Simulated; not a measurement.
# Phonons of LaCoO3 (Pm-3m) against volume, part 2 of 2

Wanted: mode Grüneisen parameters of LaCoO3 (Pm-3m).

DFT PBEsol, scalar-relativistic, plane waves, PAW; PAW set soft_1.

So far, highest frequency (cm⁻¹): step 2 (response at finite wavevector) 710.

## Step 4: Phonons at the other volume, volume ratio 0.97

The phonons are repeated at this volume on the same k and q meshes.

Input file input.yaml:

```yaml
crystal:
  lattice:
    - [3.7250959276, 0.0, 0.0]
    - [0.0, 3.7250959276, 0.0]
    - [0.0, 0.0, 3.7250959276]
  atoms:
    - { symbol: La, position: [0.0, 0.0, 0.0] }
    - { symbol: Co, position: [0.5, 0.5, 0.5] }
    - { symbol: O, position: [0.5, 0.5, 0.0] }
    - { symbol: O, position: [0.0, 0.5, 0.5] }
    - { symbol: O, position: [0.5, 0.0, 0.5] }
kpoints:
  mp_grid: { grid: [12, 12, 12] }
hamiltonian:
  xc: pbesol
  pseudopotentials: { kind: paw, paw: { folder: soft_1 }, xc_functional: pbe }
scf:
  occupations: { method: methfessel_paxton, width: 0.2 }
output:
  eigenvalues: true
phonons:
  method: dfpt
  qmesh: [2, 2, 2]
  temperatures: { t_max: 1000, t_step: 50 }
  qpath:
    path:
      - [[0.0, 0.0, 0.0], [0.0, 0.5, 0.0], [0.5, 0.5, 0.0], [0.0, 0.0, 0.0], [0.5, 0.5, 0.5], [0.0, 0.5, 0.0]]
      - [[0.5, 0.5, 0.5], [0.5, 0.5, 0.0]]
    npoints: 10
```

Started as:

```console
dft run input.yaml --threads 4 --pin off --max-ram 10240MiB --backend cpu --events-out ev --progress --plain --runs-dir out
```

Numbers of over 12 decimals in the logs are rounded to 6 here.

The program printed:

```text
[...]
Crystal: 5 atoms, lattice volume = 51.691 Å³
Basis set: ecut = 420 eV, 1021 PW (Γ), exchange–correlation on 50×50×50 points (8 copies of the dense FFT grid, shifted against one another)
Bands: 28, of which v1, the nominal top of the filled ones, is band 23 counted from 1 (22 counted from 0)
Symmetry: 48 space group operations
k-points: 84 of 1728
[...]
SCF iter   1: F=—  HF=-12941.987930 eV  |F-HF|=—  |Δ(HF+E_count)|=         —  Δρ=1.76e-1  dr2=1.14e1  ethr=3.10e-3  ⟨swp⟩=4.2  Hψ=8449  notcnv=0
[...]
SCF iter  12: F=-12940.688368 eV  HF=-12940.688368 eV  |F-HF|=1.82e-12  |Δ(HF+E_count)|=  7.28e-12  S|Δr|=    0.00e0  Δρ=7.62e-8  dr2=3.00e-12  ethr=1.00e-12  ⟨swp⟩=7.4  Hψ=11395  notcnv=0
[...]
SCF 1 converged in 12 iterations: F = -12940.688368 eV  dr2 = 3.00e-12
[...]
SCF iter   3: F=-12940.688368 eV  HF=-12940.688368 eV  |F-HF|=7.28e-12  |Δ(HF+E_count)|=  7.28e-12  S|Δr|=    0.00e0  Δρ=1.87e-7  dr2=9.42e-12  ethr=1.00e-12  ⟨swp⟩=4.4  Hψ=6380  notcnv=0
SCF 2 converged in 3 iterations: F = -12940.688368 eV  dr2 = 9.42e-12
[...]
NSCF: frozen V_eff on 84 k-points
[...]
SCF converged after 12 iterations
[...]
Free energy (F): -12940.688368 eV
[...]
Internal energy: -12940.699419 eV  (E = F + TS)
E sigma→0 (E₀):  -12940.691131 eV
Entropy (-TS):   0.011052 eV (2.210 meV/atom)
Fermi energy:    15.109379 eV
[...]
--- Band table (eV; the first three rows and the last of 84) ---
  k-point 0: bands = [... 19 lower, 13.1524, 13.4283, 13.4283, 13.4283, 14.5344, 14.5344, 17.3048, 17.3048, ... 1 higher]
  k-point 1: bands = [... 19 lower, 13.1024, 13.1568, 13.6107, 13.6107, 14.5388, 14.8687, 17.4238, 17.4598, ... 1 higher]
  k-point 2: bands = [... 19 lower, 12.9735, 13.1688, 13.9874, 13.9874, 14.5476, 15.4327, 17.7290, 17.8490, ... 1 higher]
  k-point 83: bands = [... 19 lower, 13.4318, 15.4155, 15.4155, 15.4155, 18.5795, 18.5795, 18.5795, 18.8222, ... 1 higher]
[...]
ASR residual: 1.050e-4 → 0.000e0 eV/Å²; symmetrization residual: 4.052e-6 eV/Å²
  ASR residual per site (eV/Å²): 2.81e-5 1.05e-4 1.62e-5 1.62e-5 1.62e-5
[...]
--- Phonons (arbitrary-q DFPT): 4 irreducible q on the 2×2×2 mesh ---
[...]
interpolated dispersion: 62 rows × 15 modes
[...]
```

Wall time 8.5 min (4 threads of Intel Xeon Platinum 8259CL at 2.50GHz (Skylake/Cascade Lake), shared host); peak memory 1.9 GiB.

This step gave:

```yaml
sum_rule_residual_before_enforcement: 1.05e-4 eV/Å²
lowest_frequency_on_the_path: -217.5 cm⁻¹
highest_frequency: 750.2 cm⁻¹
highest_optical_zone_centre_mode_no_lo_to_term: 620.4 cm⁻¹
lowest_optical_zone_centre_mode: 82.19 cm⁻¹
lowest_mode_on_the_q_mesh_acoustic_ones_at_the_zone_centre_apart: -217.5 cm⁻¹
```

Frequencies (cm⁻¹) solved at each irreducible wavevector; negative means imaginary. Frequencies by wavevector, by row:

```csv
q in reciprocal lattice units,star,mode 1,mode 2,mode 3,mode 4,mode 13,mode 14,mode 15
0 0 0,1,0,0,0,82.2,620.4,620.4,620.4
0 0 -0.5,3,94.9,94.9,152.9,152.9,616.3,616.3,696.5
0 -0.5 -0.5,3,-186.9,92.7,102.6,102.6,610.1,673.2,724.3
-0.5 -0.5 -0.5,1,-217.5,-217.5,-217.5,133.1,669.6,669.6,750.2
```

The highest optical zone-centre mode (no LO-TO term) is 620.4 cm⁻¹, +42.9 cm⁻¹ against the base run.

## Step 5: Relaxing at another volume, volume ratio 1.03

The volume is scaled by 1.03 and held; symmetry leaves nothing to relax, so this is a single point. The modes can then be followed against volume.

input.yaml, the sections that differ from step 4:

```yaml
crystal:
  lattice:
    - [3.8003706716, 0.0, 0.0]
    - [0.0, 3.8003706716, 0.0]
    - [0.0, 0.0, 3.8003706716]
  atoms:
    - { symbol: La, position: [0.0, 0.0, 0.0] }
    - { symbol: Co, position: [0.5, 0.5, 0.5] }
    - { symbol: O, position: [0.5, 0.5, 0.0] }
    - { symbol: O, position: [0.0, 0.5, 0.5] }
    - { symbol: O, position: [0.5, 0.0, 0.5] }
output:
  forces: true
  stress: true
  eigenvalues: true
  write_density: true
  write_potential: true
  elf: true
  volumetric_format: npy
# kpoints, hamiltonian, scf: as in step 4
# phonons: removed
```

The program printed:

```text
[...]
Crystal: 5 atoms, lattice volume = 54.888 Å³
Basis set: ecut = 420 eV, 1045 PW (Γ), exchange–correlation on 54×54×54 points (8 copies of the dense FFT grid, shifted against one another)
Bands: 28, of which v1, the nominal top of the filled ones, is band 23 counted from 1 (22 counted from 0)
Symmetry: 48 space group operations
[...]
k-points: 84 of 1728
[...]
k-point 0: bands = [... 19 lower, 12.1733, 12.3592, 12.3592, 12.3592, 13.3666, 13.3666, 16.1585, 16.1585, ... 1 higher]
  k-point 1: bands = [... 19 lower, 12.0910, 12.1771, 12.5632, 12.5632, 13.3691, 13.6810, 16.2644, 16.2987, ... 1 higher]
  k-point 2: bands = [... 19 lower, 11.9594, 12.1878, 12.9242, 12.9242, 13.3743, 14.2023, 16.5288, 16.6429, ... 1 higher]
  k-point 83: bands = [... 19 lower, 12.4269, 14.2030, 14.2030, 14.2030, 17.1993, 17.1993, 17.1993, 17.3701, ... 1 higher]
[key lines of the parts left out:]
SCF converged after 9 iterations
Free energy (F): -12940.691881 eV
Fermi energy:    13.931696 eV
P = ⅓ Tr σ = -5.9714 GPa (-59.714 kbar)
```

Elapsed: 5 s, on 4 threads; peak memory 0.51 GiB; 18 s of CPU time.

Numbers from this step:

```yaml
pressure: -5.971 GPa
volume_per_atom: 10.98 Å³
```

The run ends at a pressure of -5.97 GPa.

## Step 6: Phonons at the other volume, volume ratio 1.03

The phonons are repeated at this volume on the same k and q meshes.

input.yaml, the sections that differ from step 5:

```yaml
output:
  eigenvalues: true
phonons:
  method: dfpt
  qmesh: [2, 2, 2]
  temperatures: { t_max: 1000, t_step: 50 }
  qpath:
    path:
      - [[0.0, 0.0, 0.0], [0.0, 0.5, 0.0], [0.5, 0.5, 0.0], [0.0, 0.0, 0.0], [0.5, 0.5, 0.5], [0.0, 0.5, 0.0]]
      - [[0.5, 0.5, 0.5], [0.5, 0.5, 0.0]]
    npoints: 10
# crystal, kpoints, hamiltonian, scf: as in step 5
```

The program printed:

```text
[...]
Crystal: 5 atoms, lattice volume = 54.888 Å³
Basis set: ecut = 420 eV, 1045 PW (Γ), exchange–correlation on 54×54×54 points (8 copies of the dense FFT grid, shifted against one another)
Bands: 28, of which v1, the nominal top of the filled ones, is band 23 counted from 1 (22 counted from 0)
Symmetry: 48 space group operations
k-points: 84 of 1728
[...]
k-point 83: bands = [... 19 lower, 12.4269, 14.2031, 14.2031, 14.2031, 17.1995, 17.1995, 17.1995, 17.3702, ... 1 higher]
[...]
ASR residual: 3.253e-5 → 0.000e0 eV/Å²; symmetrization residual: 3.787e-6 eV/Å²
  ASR residual per site (eV/Å²): 1.52e-6 3.25e-5 2.87e-5 2.87e-5 2.87e-5
[...]
--- Phonons (arbitrary-q DFPT): 4 irreducible q on the 2×2×2 mesh ---
[...]
interpolated dispersion: 62 rows × 15 modes
[...]
[key lines of the parts left out:]
SCF converged after 12 iterations
Free energy (F): -12940.691881 eV
Fermi energy:    13.931770 eV
```

Run time: 10 min. Hardware: 4 threads; peak memory 1.9 GiB; 38 min of CPU time.

This step gave:

| Property | Result |
| --- | --- |
| sum-rule residual before enforcement | 3.25e-5 eV/Å² |
| lowest frequency on the path | -227.1 cm⁻¹ |
| highest frequency | 672.9 cm⁻¹ |
| highest optical zone-centre mode (no LO-TO term) | 537.0 cm⁻¹ |
| lowest optical zone-centre mode | -48.73 cm⁻¹ |
| lowest mode on the q mesh (acoustic ones at the zone centre apart) | -227.1 cm⁻¹ |

Frequencies (cm⁻¹) solved at each irreducible wavevector; negative means imaginary. Frequencies by wavevector, by row:

```csv
q in reciprocal lattice units,star,mode 1,mode 2,mode 3,mode 4,mode 13,mode 14,mode 15
0 0 0,1,-48.7,-48.7,-48.7,0,537,537,537
0 0 -0.5,3,70.2,70.2,114.1,114.1,529,529,617.8
0 -0.5 -0.5,3,-204.1,-26.8,-26.8,69.1,518.7,592.5,645.5
-0.5 -0.5 -0.5,1,-227.1,-227.1,-227.1,94.6,586.5,586.5,672.9
```

The highest optical zone-centre mode (no LO-TO term) is 537.0 cm⁻¹, -40.5 cm⁻¹ against the base run.

## Step 7: Grüneisen parameters

The Grüneisen parameter of a mode is minus the logarithmic change of its frequency with volume, −d ln ω / d ln V; weighted by heat capacity it gives the expansion.

This step gave:

* bulk modulus: 217 GPa

Phonon branches along the path, in cm⁻¹:

| point | branch 1 | branch 2 | branch 3 | branch 4 | branch 12 | branch 13 | branch 14 | branch 15 |
| --- | --- | --- | --- | --- | --- | --- | --- | --- |
| Γ | 0 | 0 | 0 | 43 | 185 | 578 | 578 | 578 |
| X | 86 | 86 | 131 | 131 | 353 | 572 | 572 | 656 |
| M | -197 | 68 | 68 | 81 | 382 | 564 | 632 | 684 |
| Γ | 0 | 0 | 0 | 43 | 185 | 578 | 578 | 578 |
| R | -223 | -223 | -223 | 115 | 359 | 627 | 627 | 710 |
| X | 86 | 86 | 131 | 131 | 353 | 572 | 572 | 656 |
| jump to R | -223 | -223 | -223 | 115 | 359 | 627 | 627 | 710 |
| M | -197 | 68 | 68 | 81 | 382 | 564 | 632 | 684 |

The same for volume x 0.97:

```csv
point,branch 1,branch 2,branch 3,branch 4,branch 12,branch 13,branch 14,branch 15
Γ,0,0,0,82,195,620,620,620
X,95,95,153,153,366,616,616,696
M,-187,93,103,103,399,610,673,724
Γ,0,0,0,82,195,620,620,620
R,-218,-218,-218,133,379,670,670,750
X,95,95,153,153,366,616,616,696
R,-218,-218,-218,133,379,670,670,750
M,-187,93,103,103,399,610,673,724
```

The same for volume x 1.03:

| point | branch 1 | branch 2 | branch 3 | branch 4 | branch 12 | branch 13 | branch 14 | branch 15 |
| --- | --- | --- | --- | --- | --- | --- | --- | --- |
| Γ | -49 | -49 | -49 | 0 | 177 | 537 | 537 | 537 |
| X | 70 | 70 | 114 | 114 | 341 | 529 | 529 | 618 |
| M | -204 | -27 | -27 | 69 | 367 | 519 | 592 | 646 |
| Γ | -49 | -49 | -49 | 0 | 177 | 537 | 537 | 537 |
| R | -227 | -227 | -227 | 95 | 340 | 586 | 586 | 673 |
| X | 70 | 70 | 114 | 114 | 341 | 529 | 529 | 618 |
| R | -227 | -227 | -227 | 95 | 340 | 586 | 586 | 673 |
| M | -204 | -27 | -27 | 69 | 367 | 519 | 592 | 646 |

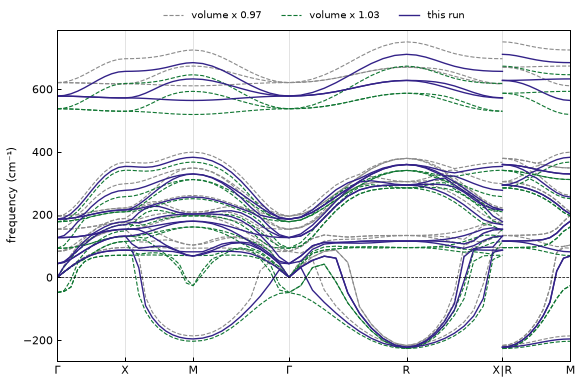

Phonon branches along the path; dashed: volume x 0.97 and volume x 1.03.

## Step 8: Summary of results

```
bulk modulus : 217 GPa
```

In words: No expansion is given, because modes are imaginary at one volume or more. The highest optical mode at Γ goes from 620 to 537 cm⁻¹ as the cell grows, a Grüneisen parameter of 2.41. Branches are matched by rank, so values near crossings are rough. The q mesh stands for a supercell only 7.5 Å across, so branches between the solved wavevectors are rough. With no gap, or one that is small against the smearing, the frequencies hang on the k mesh and the smearing, most of all near Kohn anomalies. The phonon runs are without spin polarisation, although Co often carries a moment. Spin-orbit coupling is left out, which can matter for the heavy elements here. The PAW files were made for PBE and serve the other functionals too.

[Logs are printed without paths, hosts, clocks, repeated set-up lines and the standing remarks that a program may print on its own settings, such as how far it seeks lower states.]

[Hosts, paths, dates, database ids (printed as entryN), source tags and the programs' standing remarks are cut or masked in the printed files.]
